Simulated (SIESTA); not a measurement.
**Bi2SO2: 7 runs along one coordinate**

System: Bi2SO2 (Pnnm, 10 atoms in the cell).
Method: Kohn-Sham DFT of a periodic cell, LDA, PseudoDojo 0.4 standard, converted to PSML, no spin polarisation (SIESTA 5.4.2).

The 7 runs differ only in the geometry, by an even scaling of the cell at fixed fractional positions. The structure derives from a Materials Project entry.

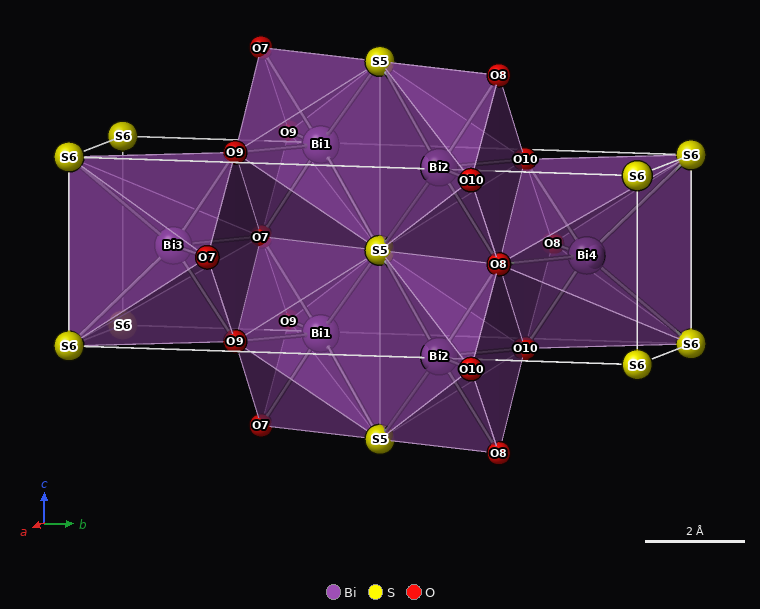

Figure 1. The structure of run 4 (polyhedral view of the cell of the calculation, seen slightly off an axis; polyhedra are completed across the faces of the cell; atoms are numbered from 1 in the order of the input). An atom can appear more than once, as a periodic image.

## Input of run 4
```
SystemName                      Bi2SO2
SystemLabel                     Bi2SO2
NumberOfSpecies                 3
NumberOfAtoms                   10
%block ChemicalSpeciesLabel
  1  83 Bi
  2  16 S
  3   8 O
%endblock ChemicalSpeciesLabel

LatticeConstant                 1.0 Ang
%block LatticeVectors
     3.8772959500     0.0000000000     0.0000000000
     0.0000000000    11.9636884400     0.0000000000
     0.0000000000     0.0000000000     3.8426028900
%endblock LatticeVectors
AtomicCoordinatesFormat         Fractional
%block AtomicCoordinatesAndAtomicSpecies
     0.0806626000     0.3561208300     0.0000000000  1  Bi
     0.9193374000     0.6438791700     0.0000000000  1  Bi
     0.5806626000     0.1438791700     0.5000000000  1  Bi
     0.4193374000     0.8561208300     0.5000000000  1  Bi
     0.5000000000     0.5000000000     0.5000000000  2  S
     0.0000000000     0.0000000000     0.0000000000  2  S
     0.0590027500     0.2491085300     0.5000000000  3  O
     0.9409972500     0.7508914700     0.5000000000  3  O
     0.5590027500     0.2508914700     0.0000000000  3  O
     0.4409972500     0.7491085300     0.0000000000  3  O
%endblock AtomicCoordinatesAndAtomicSpecies

%block kgrid.MonkhorstPack
    5   0   0  0.0
    0   2   0  0.0
    0   0   5  0.0
%endblock kgrid.MonkhorstPack
XC.Functional                   LDA
XC.Authors                      PW92
PAO.BasisSize                   DZP
PAO.EnergyShift                 0.003 Ry
Mesh.Cutoff                     800 Ry
OccupationFunction              FD
ElectronicTemperature           0.05 eV
MaxSCFIterations                120
SCF.MustConverge                false
SCF.Mixer.Method                Pulay
SCF.Mixer.Weight                0.25
SCF.Mixer.History               8
SCF.DM.Tolerance                5.0e-05
SCF.H.Tolerance                 1.0e-03 eV
WriteForces                     true
Charge.Mulliken                 end
%block PAO.Basis
  Bi 4
  n=6 0 2
    5.772 0.000
  n=6 1 2
    8.049 0.000
  n=5 2 2
    3.889 0.000
  n=6 2 1
    8.049
%endblock PAO.Basis
```

Command:
```bash
siesta < Bi2SO2.fdf > Bi2SO2.out 2>&1
```

Run 2 differs from it as follows:
```diff
-     3.8772959500     0.0000000000     0.0000000000
-     0.0000000000    11.9636884400     0.0000000000
-     0.0000000000     0.0000000000     3.8426028900
+     3.8248936351     0.0000000000     0.0000000000
+     0.0000000000    11.8019971537     0.0000000000
+     0.0000000000     0.0000000000     3.7906694577
```

## Results, with one run withheld

| run | volume per atom (Å³) | free energy per atom, from the lowest run given (meV) | pressure (GPa) | gap on the mesh (eV) |
| --- | --- | --- | --- | --- |
| 1 | 16.755 | 22.77 | 7.95 | 0.77 |
| 2 | 17.112 | ? | ? | ? |
| 3 | 17.468 | 1.35 | 1.91 | 0.76 |
| 4 | 17.825 | 0.00 | −0.63 | 0.75 |
| 5 | 18.181 | 4.01 | −2.91 | 0.69 |
| 6 | 18.538 | 12.82 | −4.95 | 0.63 |
| 7 | 18.894 | 25.91 | −6.77 | 0.57 |

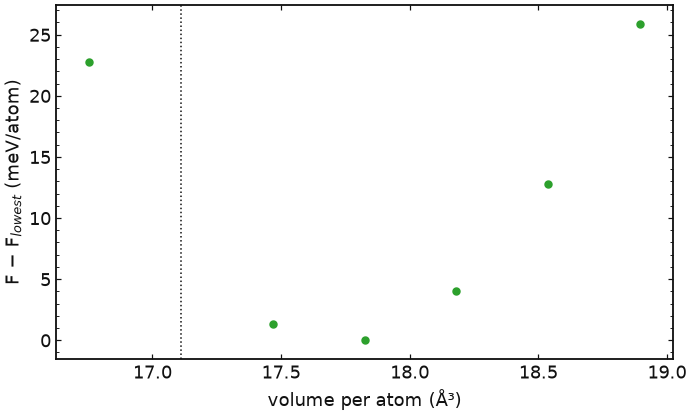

Figure 2. Free energy per atom of the runs given; the dotted line marks run 2.

Fit the runs given and predict run 2.

A cubic polynomial in V^(−2/3) (the Birch–Murnaghan form), fitted to the 6 runs given, misses them by at most 0.01 meV per atom. With x = V^(−2/3) − 0.14603 Å⁻², it reads F = 0.56896 − 1466.1 x + 7.0571e+05 x² + 1.3431e+06 x³ (meV per atom). At run 2 it gives 8.69 meV per atom, and the run itself gives 8.71. The slope of the fit gives a pressure −dF/dV of 4.75 GPa there, and the run prints 4.77 GPa. The fit has its minimum at 17.731 Å³ per atom, where V d²F/dV² gives 123 GPa. Cell shape and fractional positions are held, so this is the stiffness under even scaling; the relaxed bulk modulus wasn't computed. The gap on the mesh goes, without turning, from 0.77 eV in run 1 to 0.57 eV in run 7; run 2 has 0.76 eV. These are gaps of this functional on this mesh, which can miss the band edges; they aren't the measured gap.

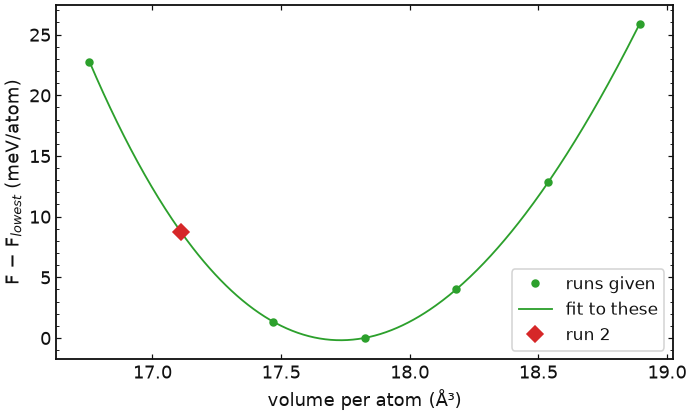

Figure 3. The fit and the withheld run.

## Some lines of the output (run 2)
```
[...]
outcell: Cell volume (Ang**3)        :    171.1161
stepf: Fermi-Dirac step function
siesta: Etot    =    -11299.047251
siesta: FreeEng =    -11299.047251
        iscf     Eharris(eV)        E_KS(eV)     FreeEng(eV)     dDmax    Ef(eV) dHmax(eV)
siesta: E_KS(eV) =           -11313.5103
siesta: E_KS - E_eggbox =    -11313.5103
siesta: Etot    =    -11313.510337
siesta: FreeEng =    -11313.510380
siesta:         Fermi =      -5.033025
siesta: Cell volume =        171.116065 Ang**3
    Orbital volume contribution        =           7.023530 eV
```

Notes: Points of doubt noted for this run: mulliken charges of long orbitals. Spin–orbit coupling is left out, which matters for Bi. With a small basis of atomic orbitals these values can differ much from converged plane-wave results.

Run times: 7 timed runs behind this (LDA single point; inputs of 10 atoms) needed 3.2 to 3.5 min of wall time each (median 3.4 min), on one thread of Arm Neoverse V1. The hosts were shared, so the times are rough.
